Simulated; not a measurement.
**The substitutional impurity Sc_Si in SiC (F-43m) at charge 0**

Aim: the structure, spin and electronic states of Sc_Si in SiC (F-43m) with charge 0. The model is a cell of 54 host atoms with 1 Si taken out and 1 Sc put in.

Program: an electronic-structure code. Level of theory: plane-wave PAW DFT, r2SCAN; relaxation and single points of a defect supercell. Results are calculated unless marked as measured.

### 1. The starting structure

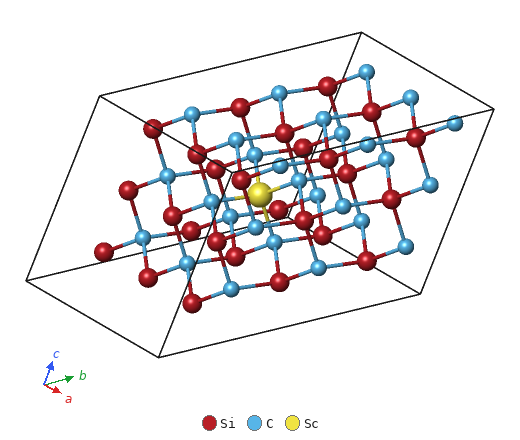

Start, viewed slightly off an axis; silicon red, carbon blue, scandium yellow.

The cell holds 54 atoms: 26 Si, 27 C and 1 Sc. Cell: a = 9.242 Å, b = 9.242 Å, c = 9.242 Å, α = 60.0°, β = 60.0°, γ = 60.0°. It derives from SiC (space group F-43m). Nearest the centre at fractional (0.333, 0.667, 0.667): Sc35 at 0.00 Å, C30 at 1.89 Å, C34 at 1.89 Å, C36 at 1.89 Å, C18 at 1.89 Å, Si25 at 3.08 Å, Si23 at 3.08 Å, Si13 at 3.08 Å.

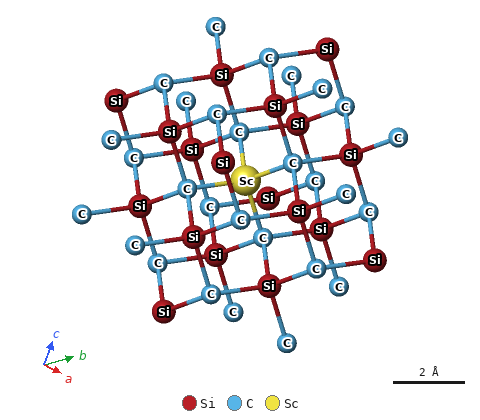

The atoms within 5 Å of the centre.

Known beforehand: the electronic dielectric constant, 7.06, and the static one, 10.43, computed on the host (DFPT, PBEsol, on the r2SCAN cell), and a cell off the functional's own equilibrium shifts the ionic part.

The cell's shortest repeat is 9.2 Å.

Spin is on, and the cell's moment is fixed at 1 μB.

### 2. Relaxing the atoms, r2SCAN

Each atom starts 0.05 Å or so off its site in a random direction: a symmetric start keeps its symmetry, and would miss off-centre moves and Jahn–Teller distortions. Forces are taken on a 2×2×2 shifted mesh. The electron count is odd, so at least one spin is unpaired; this run locks the moment at 1 μB.

q0_M1.relax/input.yaml reads:

```yaml
crystal:
  lattice:
    - [0.0, 6.53488873, 6.53488873]
    - [6.53488873, 0.0, 6.53488873]
    - [6.53488873, 6.53488873, 0.0]
  atoms:
    - { symbol: Si, position: [0.0, 0.0, 0.0] }
    - { symbol: C, position: [0.08333333, 0.08333333, 0.08333333] }
    - { symbol: Si, position: [0.0, 0.0, 0.33333333] }
    - { symbol: C, position: [0.08333333, 0.08333333, 0.41666667] }
    - { symbol: Si, position: [0.0, 0.0, 0.66666667] }
    - { symbol: C, position: [0.08333333, 0.08333333, 0.75] }
    - { symbol: Si, position: [0.0, 0.33333333, 0.0] }
    - { symbol: C, position: [0.08333333, 0.41666667, 0.08333333] }
    - { symbol: Si, position: [0.0, 0.33333333, 0.33333333] }
    - { symbol: C, position: [0.08333333, 0.41666667, 0.41666667] }
    - { symbol: Si, position: [0.0, 0.33333333, 0.66666667] }
    - { symbol: C, position: [0.08333333, 0.41666667, 0.75] }
    - { symbol: Si, position: [0.0, 0.66666667, 0.0] }
    - { symbol: C, position: [0.08333333, 0.75, 0.08333333] }
    - { symbol: Si, position: [0.0, 0.66666667, 0.33333333] }
    - { symbol: C, position: [0.08333333, 0.75, 0.41666667] }
    - { symbol: Si, position: [0.0, 0.66666667, 0.66666667] }
    - { symbol: C, position: [0.08333333, 0.75, 0.75] }
    - { symbol: Si, position: [0.33333333, 0.0, 0.0] }
    - { symbol: C, position: [0.41666667, 0.08333333, 0.08333333] }
    - { symbol: Si, position: [0.33333333, 0.0, 0.33333333] }
    - { symbol: C, position: [0.41666667, 0.08333333, 0.41666667] }
    - { symbol: Si, position: [0.33333333, 0.0, 0.66666667] }
    - { symbol: C, position: [0.41666667, 0.08333333, 0.75] }
    - { symbol: Si, position: [0.33333333, 0.33333333, 0.0] }
    - { symbol: C, position: [0.41666667, 0.41666667, 0.08333333] }
    - { symbol: Si, position: [0.33333333, 0.33333333, 0.33333333] }
    - { symbol: C, position: [0.41666667, 0.41666667, 0.41666667] }
    - { symbol: Si, position: [0.33333333, 0.33333333, 0.66666667] }
    - { symbol: C, position: [0.41666667, 0.41666667, 0.75] }
    - { symbol: Si, position: [0.33333333, 0.66666667, 0.0] }
    - { symbol: C, position: [0.41666667, 0.75, 0.08333333] }
    - { symbol: Si, position: [0.33333333, 0.66666667, 0.33333333] }
    - { symbol: C, position: [0.41666667, 0.75, 0.41666667] }
    - { symbol: Sc, position: [0.33333333, 0.66666667, 0.66666667] }
    - { symbol: C, position: [0.41666667, 0.75, 0.75] }
    - { symbol: Si, position: [0.66666667, 0.0, 0.0] }
    - { symbol: C, position: [0.75, 0.08333333, 0.08333333] }
    - { symbol: Si, position: [0.66666667, 0.0, 0.33333333] }
    - { symbol: C, position: [0.75, 0.08333333, 0.41666667] }
    - { symbol: Si, position: [0.66666667, 0.0, 0.66666667] }
    - { symbol: C, position: [0.75, 0.08333333, 0.75] }
    - { symbol: Si, position: [0.66666667, 0.33333333, 0.0] }
    - { symbol: C, position: [0.75, 0.41666667, 0.08333333] }
    - { symbol: Si, position: [0.66666667, 0.33333333, 0.33333333] }
    - { symbol: C, position: [0.75, 0.41666667, 0.41666667] }
    - { symbol: Si, position: [0.66666667, 0.33333333, 0.66666667] }
    - { symbol: C, position: [0.75, 0.41666667, 0.75] }
    - { symbol: Si, position: [0.66666667, 0.66666667, 0.0] }
    - { symbol: C, position: [0.75, 0.75, 0.08333333] }
    - { symbol: Si, position: [0.66666667, 0.66666667, 0.33333333] }
    - { symbol: C, position: [0.75, 0.75, 0.41666667] }
    - { symbol: Si, position: [0.66666667, 0.66666667, 0.66666667] }
    - { symbol: C, position: [0.75, 0.75, 0.75] }
  host:
    repeats: [3, 3, 3]
    atoms:
      - { symbol: Si, position: [0.0, 0.0, 0.0] }
      - { symbol: C, position: [0.25, 0.25, 0.25] }
basis:
  ecutwfc: 500
  xc_grid: 2
hamiltonian:
  xc: r2scan
  pseudopotentials: { kind: paw, paw: { folder: soft_1 } }
kpoints:
  mp_grid: { grid: [2, 2, 2], shift: [0.5, 0.5, 0.5] }
magnetization:
  spin_polarized: true
  initial_magnetization: 1
  spin_locking: { lock_magnetization: hard }
scf:
  occupations: { method: fixed }
  max_iter: 80
output:
  forces: true
  charged_corrections:
    epsilon: 7.06
    static_epsilon: 10.43
    defect_position: [0.333333, 0.666667, 0.666667]
relax:
  f_tol: 0.02
  max_steps: 80
  random_displacement: { amplitude: 0.05, seed: 1459 }
checkpoint:
  write: "../q0_M1.relax.run"
  compress: false
  write_wavefunctions: true
  write_every: 100000
```

Run with:

```console
> dft run input.yaml --threads 4 --pin off --max-ram 7536MiB --backend cpu --events-out ev --progress --plain --runs-dir out
```

Numbers of over 12 decimals in the logs are rounded to 6 here.

Log:

```text
[... repeated set-up lines and file paths are left out, and long positions are rounded to six places ...]
Warning: This run holds its total moment fixed (magnetization.spin_locking.lock_magnetization: hard) and mixes its density by anderson or broyden (scf.mixing.algorithm, typed or taken by auto). [...]
Engine: dft, aarch64-unknown-linux-gnu
Pseudopotentials: kind: paw
Pseudopotential: Si, paw, valence charge 4, recommended cutoff 500 eV (meta_gga), soft_1/Si.paw
Pseudopotential: C, paw, valence charge 4, recommended cutoff 500 eV (meta_gga), soft_1/C.paw
Pseudopotential: Sc, paw, valence charge 11, recommended cutoff 500 eV (meta_gga), soft_1/Sc.paw
Functional definition: r2SCAN
  parameter k0 = 0.174
  parameter k1 = 0.065
  parameter a1 = 4.9479
  exchange = r2scan_x(k0 = k0, k1 = k1, a1 = a1)
  correlation = r2scan_c
Crystal: 54 atoms, lattice volume = 558.142 Å³
Basis set: ecut = 500 eV, 14163 PW (Γ), exchange–correlation on 144×144×144 points (8 copies of the dense FFT grid, shifted against one another)
Bands: 166, of which v1, the nominal top of the filled ones, is band 112 counted from 1 (111 counted from 0)
Symmetry: 1 space group operations
k-points: 4 of 8 (time reversal used)
Non-local potential: Si, projectors of the file, l = 0: 2, l = 1: 2, l = 2: 1
Non-local potential: C, projectors of the file, l = 0: 2, l = 1: 2, l = 2: 1
Non-local potential: Sc, projectors of the file, l = 0: 3, l = 1: 2, l = 2: 3, l = 3: 1
PAW form: soft (Blöchl's): semilocal exchange-correlation on the pseudo side does not see the compensation charge
PAW frozen core: Si, regenerated for the run's functional (the file was generated under x = pbe(κ = 0.804, μ = 0.219515), c = pbe(β = 0.066725))
PAW frozen core: C, regenerated for the run's functional (the file was generated under x = pbe(κ = 0.804, μ = 0.219515), c = pbe(β = 0.066725))
PAW frozen core: Sc, regenerated for the run's functional (the file was generated under x = pbe(κ = 0.804, μ = 0.219515), c = pbe(β = 0.066725))
PAW one-centre angular grid: Si, 302 points (default); XC on 160 Gauss nodes
PAW one-centre angular grid: C, 302 points (default); XC on 219 of its mesh's 2255 points in the sphere
PAW one-centre angular grid: Sc, 590 points (default); XC on 224 Gauss nodes
Initial density: superposition of atomic densities (chi_scale 0.1, normalization cell, long waves kept (reshape's long-wave potential 0.16 eV rms))
Starting moments: Σ|m| = 1 μB on 54 of 54 sites
Initial wavefunctions: pseudopotential atomic-orbital guess
Functional: x = r2scan, c = r2scan; τ floored in thin density (d = 2e-4 eV/Å³)
SCF iter   1: F=—  HF=-25603.624078 eV  |F-HF|=—  |Δ(HF+E_count)|=         —  Δρ=7.41e-2 (↑7.41e-2 ↓7.28e-2)  dr2=1.71e2  dr2_τ=3.86e0  dr2_m=1.92e-2  M=1.000 μB ∫|m|=1.003 μB  β_m=1.20  ethr=3.10e-3  ⟨swp⟩=4.0  Hψ=4614  notcnv=0  defer=410
preconditioner: auto → Resta (q_TF=auto, 2.341 Å⁻¹)  ε∞=4.0  [insulator: Δε(μ)=0.156 eV  Ē_g=13.265 eV  n_scr=112 (ndim 8)  ℏωp=23.0 eV  f_vac=0.000  ε∞_Penn≈4.0]
spin=Collinear: Resta preconditioning applied to the charge; magnetization (m = ρ↑ − ρ↓) channel mixes plain (no charge-response kernel on spin).
SCF iter   2: F=—  HF=-25570.604190 eV  |F-HF|=—  |Δ(HF+E_count)|=    3.30e1  Δρ=4.34e-2 (↑4.34e-2 ↓4.31e-2)  dr2=5.74e1  dr2_τ=1.94e-1  dr2_m=1.41e-3  M=1.000 μB ∫|m|=1.131 μB  β_m=1.20  ethr=3.10e-3  ⟨swp⟩=3.0  Hψ=2374  notcnv=0  defer=406  κ⁻¹=1.0e0(r=1)
SCF iter   3: F=—  HF=-25559.512704 eV  |F-HF|=—  |Δ(HF+E_count)|=    1.11e1  Δρ=1.81e-2 (↑1.59e-2 ↓1.81e-2)  dr2=4.76e0  dr2_τ=3.41e-2  dr2_m=8.18e-2  M=1.000 μB ∫|m|=1.313 μB  β_m=1.20  ethr=3.10e-3  ⟨swp⟩=3.4  Hψ=3121  notcnv=0  defer=405  κ⁻¹=6.2e-2(r=2)
SCF iter   4: F=—  HF=-25559.843702 eV  |F-HF|=—  |Δ(HF+E_count)|=   3.31e-1  Δρ=1.27e-2 (↑1.20e-2 ↓1.27e-2)  dr2=2.49e0  dr2_τ=1.11e-2  dr2_m=1.42e-2  M=1.000 μB ∫|m|=1.210 μB  β_m=1.20  ethr=2.13e-3  ⟨swp⟩=1.5  Hψ=1396  notcnv=0  defer=403  κ⁻¹=6.8e-3(r=3)
SCF iter   5: F=—  HF=-25560.036539 eV  |F-HF|=—  |Δ(HF+E_count)|=   1.93e-1  Δρ=5.43e-3 (↑5.43e-3 ↓5.16e-3)  dr2=3.93e-1  dr2_τ=6.20e-3  dr2_m=1.50e-2  M=1.000 μB ∫|m|=1.188 μB  β_m=1.20  ethr=1.12e-3  ⟨swp⟩=3.0  Hψ=1855  notcnv=0  defer=418  κ⁻¹=2.7e-3(r=4)
SCF iter   6: F=—  HF=-25560.148909 eV  |F-HF|=—  |Δ(HF+E_count)|=   1.12e-1  Δρ=4.99e-3 (↑2.73e-3 ↓4.99e-3)  dr2=3.67e-1  dr2_τ=3.41e-3  dr2_m=2.37e-2  M=1.000 μB ∫|m|=1.163 μB  β_m=1.20  ethr=1.76e-4  ⟨swp⟩=2.4  Hψ=1852  notcnv=0  defer=419  κ⁻¹=8.0e-4(r=5)
SCF iter   7: F=—  HF=-25560.167704 eV  |F-HF|=—  |Δ(HF+E_count)|=   1.88e-2  Δρ=5.16e-3 (↑2.43e-3 ↓5.16e-3)  dr2=3.84e-1  dr2_τ=3.06e-3  dr2_m=2.43e-2  M=1.000 μB ∫|m|=1.153 μB  β_m=1.20  ethr=1.65e-4  ⟨swp⟩=2.2  Hψ=1067  notcnv=0  defer=420  κ⁻¹=1.1e-4(r=6)
SCF iter   8: F=—  HF=-25560.166275 eV  |F-HF|=—  |Δ(HF+E_count)|=   1.43e-3  Δρ=2.67e-3 (↑1.93e-3 ↓2.67e-3)  dr2=1.34e-1  dr2_τ=8.80e-4  dr2_m=3.50e-3  M=1.000 μB ∫|m|=1.143 μB  β_m=1.20  ethr=1.65e-4  ⟨swp⟩=2.9  Hψ=1852  notcnv=0  defer=420  κ⁻¹=1.0e-4(r=7)
[...]
relax step   5: F+E_penalty+E_count = -25564.34121350 eV  Δ(F+E_penalty+E_count) = +6.292e-3 eV  max|allowed force component| = 1.067e0 eV/Å  Δτ_max = 0.1279 Å  (9 SCF iters, dr2 threshold 3.10e-5 eV, rejected (line search))
relax step   6: F+E_penalty+E_count = -25564.39789695 eV  Δ(F+E_penalty+E_count) = -5.039e-2 eV  max|allowed force component| = 8.538e-2 eV/Å  Δτ_max = 0.0625 Å  (11 SCF iters, accepted)
relax step   7: F+E_penalty+E_count = -25564.40028232 eV  Δ(F+E_penalty+E_count) = -2.385e-3 eV  max|allowed force component| = 2.813e-2 eV/Å  Δτ_max = 0.0238 Å  (9 SCF iters, dr2 threshold 4.56e-7 eV, accepted)
[...]
relax step   8: F+E_penalty+E_count = -25564.40054905 eV  Δ(F+E_penalty+E_count) = -2.667e-4 eV  max|allowed force component| = 5.145e-3 eV/Å  Δτ_max = 0.0048 Å  (9 SCF iters, accepted)
NSCF: frozen V_eff on 4 k-points
the band table was solved once a step of the walk had ended and its energy, with any forces and stress, was formed, with the checks that follow a solve (7717 applications of the Hamiltonian). They found nothing against the state; [...]
iter 1 solved again at ethr=1.33e-12 eV; its pass at ethr=3.10e-3 eV (dr2=2.96e-9 eV) is discarded
SCF iter   1: F=—  HF=-25564.400549 eV  |F-HF|=—  |Δ(HF+E_count)|=         —  Δρ=4.92e-7 (↑3.98e-7 ↓4.92e-7)  dr2=2.94e-9  dr2_τ=3.47e-11  dr2_m=1.30e-10  M=1.000 μB ∫|m|=1.162 μB  β_m=1.20  ethr=1.33e-12  ⟨swp⟩=2.1  Hψ=4472  notcnv=0
SCF iter   2: F=-25564.400549 eV  HF=-25564.400549 eV  |F-HF|=2.62e-10  |Δ(HF+E_count)|=  9.17e-10  Δρ=3.47e-7 (↑2.97e-7 ↓3.47e-7)  dr2=1.72e-9  dr2_τ=1.16e-11  dr2_m=1.95e-11  M=1.000 μB ∫|m|=1.162 μB  ethr=1.32e-12  ⟨swp⟩=2.1  Hψ=2253  notcnv=0
SCF 9 converged in 2 iterations: F = -25564.400549 eV  dr2 = 1.72e-9
NSCF: frozen V_eff on 4 k-points
the band table was solved once a step of the walk had ended and its energy, with any forces and stress, was formed, with the checks that follow a solve (4936 applications of the Hamiltonian). They found nothing against the state; [...]
SCF converged after 2 iterations
Stability not checked: this state was not tested for a lower state beside it, because the mixer in use, unlike msr1, does not test its closes by its own steps (another_mixer; see scf.mixing.algorithm and scf.lower_state_search)
Magnetization: 1.0000 μB (112.0000 up, 111.0000 down)
Absolute magnetization: 1.1639 μB (∫|ρ↑−ρ↓|, with the PAW one-centre terms)
Spin contamination: 0.0065 ħ² per cell (⟨S²⟩ above its minimum at these occupations)
Per-site moments (μB) at R_I (Å): [(-4.813494714063617e-5, 0.777196), (0.000782775, 0.777373), (-3.6800345402333274e-5, 0.777166), [... 51 left out ...]
Free energy (F): -25564.400549 eV
Harris-Foulkes:  -25564.400549 eV  (|F-HF|=2.62e-10)
Internal energy: -25564.400549 eV  (E = F + TS)
E sigma→0 (E₀):  -25564.400549 eV
Fermi energy:    9.686537 (↑ 9.591200, ↓ 9.686537) eV
--- Per-component energies (eV) ---
  E_band       = 548.148003
  E_kinetic    = 3794.626994
  E_local      = -3541.007754  (includes V_loc(G=0)·N_el)
  E_nonlocal   = 1311.793268
  E_hartree    = 1256.610449
  E_xc         = -2772.819529
  E_vxc        = -3251.352994  (∫ρ·V_xc dr)
  E_paw        = -17220.163224  (= ΣΔE_a)
  E_vpaw       = -432.802075  (= ΣTr[D̂ρ^β])
  E_aug_tail   = 0.000396  (compensation charges beyond the density's cutoff)
  E_vtau       = 153.669392  (kinetic-family band-sum trace: ∫τ·v_τ [+ j·A + Jᵃ·Aᵃ] dr)
  E_ewald      = -8390.546504
  E_core_change = -2.894647  (= ΣΔE_core)
  E_smearing   = -0.000000  (= −TS)
  E_closure    = 0.000000  (closes the sum)
  Σ components = -25564.400549   (vs F -25564.400549, Δ=0.00e0)
--- Forces (eV/Å), atoms counted from 1 ---
  atom   1  Si     0.00014168     0.00021873    -0.00171771
  atom   2  C     -0.00071764     0.00037727     0.00048293
  [... 2 atoms left out ...]
  atom   5  Si     0.00001130    -0.00127934    -0.00188844
  [... 7 atoms left out ...]
  atom  13  Si     0.00400459    -0.00319722    -0.00248652
  [... 4 atoms left out ...]
  atom  18  C     -0.00331308     0.00114840     0.00506160
  [... 4 atoms left out ...]
  atom  23  Si     0.00031073    -0.00084784     0.00014758
  [... 6 atoms left out ...]
  atom  30  C     -0.00171005     0.00158451     0.00384929
  atom  31  Si     0.00295594    -0.00064790     0.00112272
  [... 2 atoms left out ...]
  atom  34  C     -0.00012455     0.00096628    -0.00194584
  atom  35  Sc     0.00398140    -0.00442685    -0.00349726
  atom  36  C     -0.00046219     0.00265198     0.00144167
  [... 16 atoms left out ...]
  atom  53  Si     0.00074144    -0.00237636     0.00087029
  [... 1 atom left out ...]
  max |Σ_I F_I| component: 4.60e-3 eV/Å
--- Band table (eV; the first three rows and the last of 8) ---
  k-point 0 ↑: bands = ["-39.8710", "-17.8281", "-17.6785", "-17.6760", [... 158 left out ...] "18.0595", "18.1848", "18.1932", "18.4670"]
  k-point 1 ↑: bands = ["-39.8710", "-17.8282", "-17.6785", "-17.6760", [... 158 left out ...] "18.1181", "18.1410", "18.1893", "18.2340"]
  [... further k-points left out ...]
--- Relaxed structure (8 steps of the walk, 7 accepted, 0 SCFs on fresh bases) ---
  F+E_penalty+E_count = -25564.40054905 eV   max|allowed force component| = 5.145e-3 eV/Å
  atoms:
    - { symbol: Si, position: [0.001303, -0.000251, -0.001037] }
    - { symbol: C, position: [0.084538, 0.083163, 0.082570] }
    [... 2 atoms left out ...]
    - { symbol: Si, position: [0.001444, -0.000979, 0.666155] }
    [... 7 atoms left out ...]
    - { symbol: Si, position: [-0.001081, 0.668291, -0.000743] }
    [... 4 atoms left out ...]
    - { symbol: C, position: [0.062906, 0.757309, 0.756352] }
    [... 4 atoms left out ...]
    - { symbol: Si, position: [0.334606, -0.000667, 0.666046] }
    [... 6 atoms left out ...]
    - { symbol: C, position: [0.432863, 0.371101, 0.764342] }
    - { symbol: Si, position: [0.334827, 0.668415, -0.000617] }
    [... 2 atoms left out ...]
    - { symbol: C, position: [0.424927, 0.757373, 0.394253] }
    - { symbol: Sc, position: [0.339214, 0.653166, 0.670491] }
    - { symbol: C, position: [0.425028, 0.757814, 0.756463] }
    [... 16 atoms left out ...]
    - { symbol: Si, position: [0.667965, 0.668417, 0.666265] }
    [... 1 atom left out ...]
```

It took 7.6 min on 4 threads of Arm Neoverse V2, shared host; peak memory 3.4 GiB.

Relaxation path:

```tsv
step	energy less that of the first step (eV)	largest force component (eV/Å)
1	0.0000	4.9850
2	-3.4750	1.7974
3	-4.0701	0.9613
4	-4.1767	0.4114
5	-4.1704	1.0674
6	-4.2271	0.0854
7	-4.2295	0.0281
8	-4.2298	0.0051
```

Relaxation step 5 was tried and not accepted.

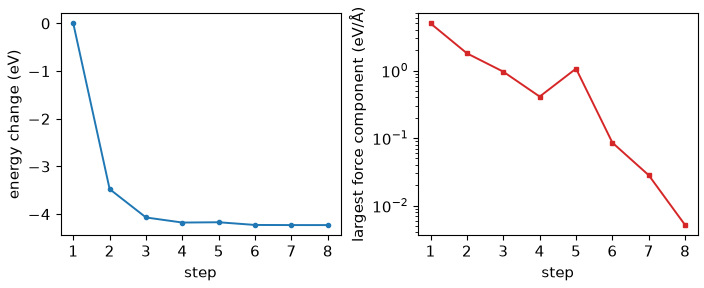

Energy and largest force along the relaxation.

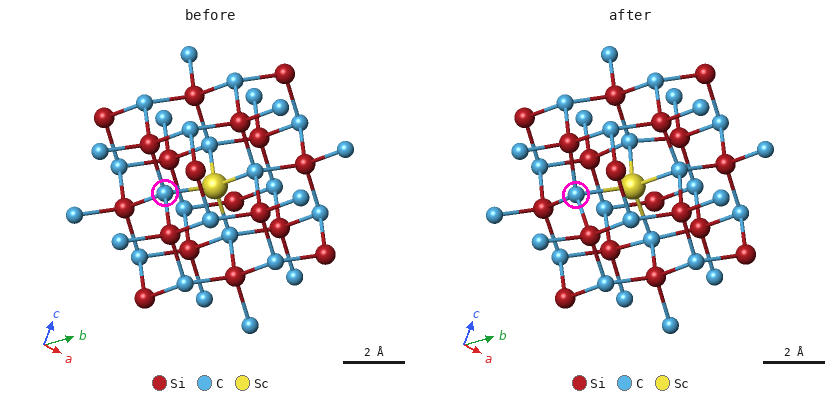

Before and after: the atoms that start within 5 Å of the centre. C30, which moves most, is ringed if it is among them.

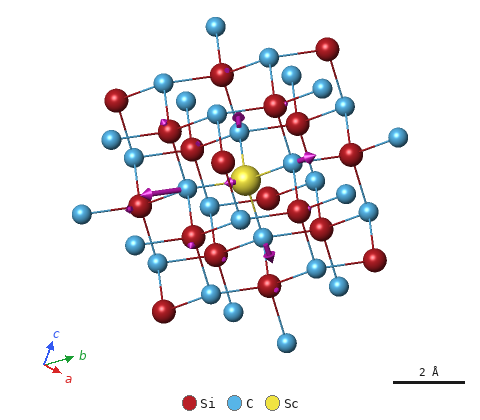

Displacements in the relaxation from the typed sites near the centre, exaggerated, the mean shift taken out; the longest in the cell stands for 0.34 Å.

The atoms that moved most (Å, from the sites as typed, ahead of the random displacement, the mean shift of all atoms taken out):

```tsv
atom	dx	dy	dz	length
C30	-0.194	0.193	-0.194	0.336
C36	0.103	0.090	0.103	0.172
C34	-0.088	-0.099	0.100	0.166
C18	0.099	-0.099	-0.088	0.165
Sc35	-0.053	0.057	-0.052	0.094
Si47	-0.039	0.038	0.020	0.058
Si29	-0.038	-0.023	-0.038	0.058
Si25	0.020	0.038	-0.039	0.058
```

The largest force component ends at 0.0051 eV/Å, within the tolerance of 0.02 eV/Å. The energy fell by 4.23 eV, counted from the randomly displaced start.

Neighbours of Sc35 at the end:

```tsv
atom	distance (Å)
C34	2.087
C18	2.087
C36	2.088
C30	2.128
Si47	3.059
Si25	3.059
Si29	3.061
Si53	3.091
Si31	3.092
Si51	3.093
Si13	3.094
Si33	3.095
Si17	3.096
```

(Continued in part 2 of 2.)

[Logs are printed without paths, hosts, clocks, repeated set-up lines and the standing remarks that a program may print on its own settings, such as how far it seeks lower states.]

[Hosts, paths, dates, database ids (printed as entryN), source tags and the programs' standing remarks are cut or masked in the printed files.]

[A defect's name tells the site on which it was built; relaxed atoms can leave that site.]

[For some hosts the program warned that the k-mesh of the response run may be too coarse for force constants and the static dielectric constant; such warnings are not shown here.]
